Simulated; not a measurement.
## C2H9AsSi (charge +4): single-point calculation

System: C2H9AsSi, charge +4.
Method: RKS SPW92/cc-pVTZ-DK.

Some settings of this run were made unusual or wrong on purpose. The geometry comes from this level: PBE0-D4/def2-TZVP.

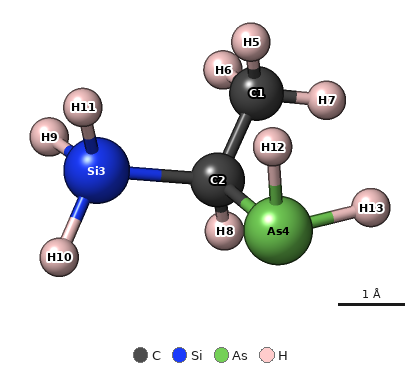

**Figure 1.** The input geometry (ball-and-stick view, seen at a tilt; atoms are numbered from 1 in the order of the input). Bond lengths as drawn: As–C 1.98 Å, As–H 1.53 Å, C–C 1.52 Å, C–H 1.09 to 1.10 Å, C–Si 1.88 Å and H–Si 1.49 Å.

The input
```yaml
crystal:
  periodic: [false, false, false]
  atoms:
    - {symbol: C, position_ang: [-0.584767, 0.936131, 0.845133]}
    - {symbol: C, position_ang: [-0.430531, -0.041494, -0.313401]}
    - {symbol: Si, position_ang: [0.308221, -1.680826, 0.233559]}
    - {symbol: As, position_ang: [0.622543, 0.663616, -1.839645]}
    - {symbol: H, position_ang: [0.385825, 1.180988, 1.284958]}
    - {symbol: H, position_ang: [-1.212706, 0.519664, 1.639881]}
    - {symbol: H, position_ang: [-1.039327, 1.874890, 0.517626]}
    - {symbol: H, position_ang: [-1.409864, -0.270299, -0.750654]}
    - {symbol: H, position_ang: [-0.508357, -2.263783, 1.333959]}
    - {symbol: H, position_ang: [0.355454, -2.646531, -0.896056]}
    - {symbol: H, position_ang: [1.691370, -1.463621, 0.739434]}
    - {symbol: H, position_ang: [1.818101, 1.089075, -0.993657]}
    - {symbol: H, position_ang: [0.024536, 2.067389, -1.786336]}
basis:
  gaussian: {orbitals: cc-pVTZ-DK, fitting: {mean_field: cc-pVTZ-jkfit}, point_charges: [{charge: 2.00, position_ang: [6.565, 0.225, -0.087]}]}
total_charge: 4
hamiltonian: {xc: {name: SPW92}}
```

Machine: 4 threads of Arm Neoverse V1, 23 GiB of memory available, shared host.

Launched with:
```bash
dft run in.yaml --threads 4 --pin off --events-out ev --progress --plain --max-ram 10444MiB
```

Log
```
Functional definition: SPW92
  name "SPW92"
  cite "Dirac, Proc. Camb. Phil. Soc. 26, 376 (1930) doi:10.1017/S0305004100016108"
  cite "Slater, Phys. Rev. 81, 385 (1951) doi:10.1103/PhysRev.81.385"
  cite "Perdew & Wang, Phys. Rev. B 45, 13244 (1992) doi:10.1103/PhysRevB.45.13244"
  exchange = slater_x
  correlation = pw_c
756 factors; integrals over basis functions are off by at most 7.3e-1 eV
mean field evaluation 1: about -71319.7451 eV, gradient 1.8e2 eV
mean field evaluation 2: about -70771.6980 eV, gradient 2.6e2 eV
mean field evaluation 4: about -71347.5632 eV, gradient 9.2e1 eV
mean field evaluation 8: about -71371.4994 eV, gradient 6.0e1 eV
mean field evaluation 16: about -71395.8672 eV, gradient 2.0e1 eV
mean field evaluation 32: about -71392.5644 eV, gradient 2.5e1 eV
mean field evaluation 64: about -71397.4448 eV, gradient 5.2e0 eV
mean field -71398.51998480 eV, -2623.8472137862 hartree, gradient 2.5e-5 eV, S^2 0.000000; 6 other end points of the search recorded, 0 dependent functions left out
reference -71398.52002659 eV, -2623.8472153220 hartree; 32, 32 occupied and 231, 231 virtual orbitals, 756 factors
Total energy: -71398.52002659 eV, -2623.8472153220 hartree
Relativity: scalar
```

What the run reported

- outcome: converged
- total energy: −71398.5200 eV
- SCF solution under orbital rotations: stable
- wall time: 9 s (CPU time 32 s)
- peak memory: 0.52 GiB

This input holds a deliberate fault: charge. The run converged all the same; its numbers are those of the faulty input and shouldn't be used.
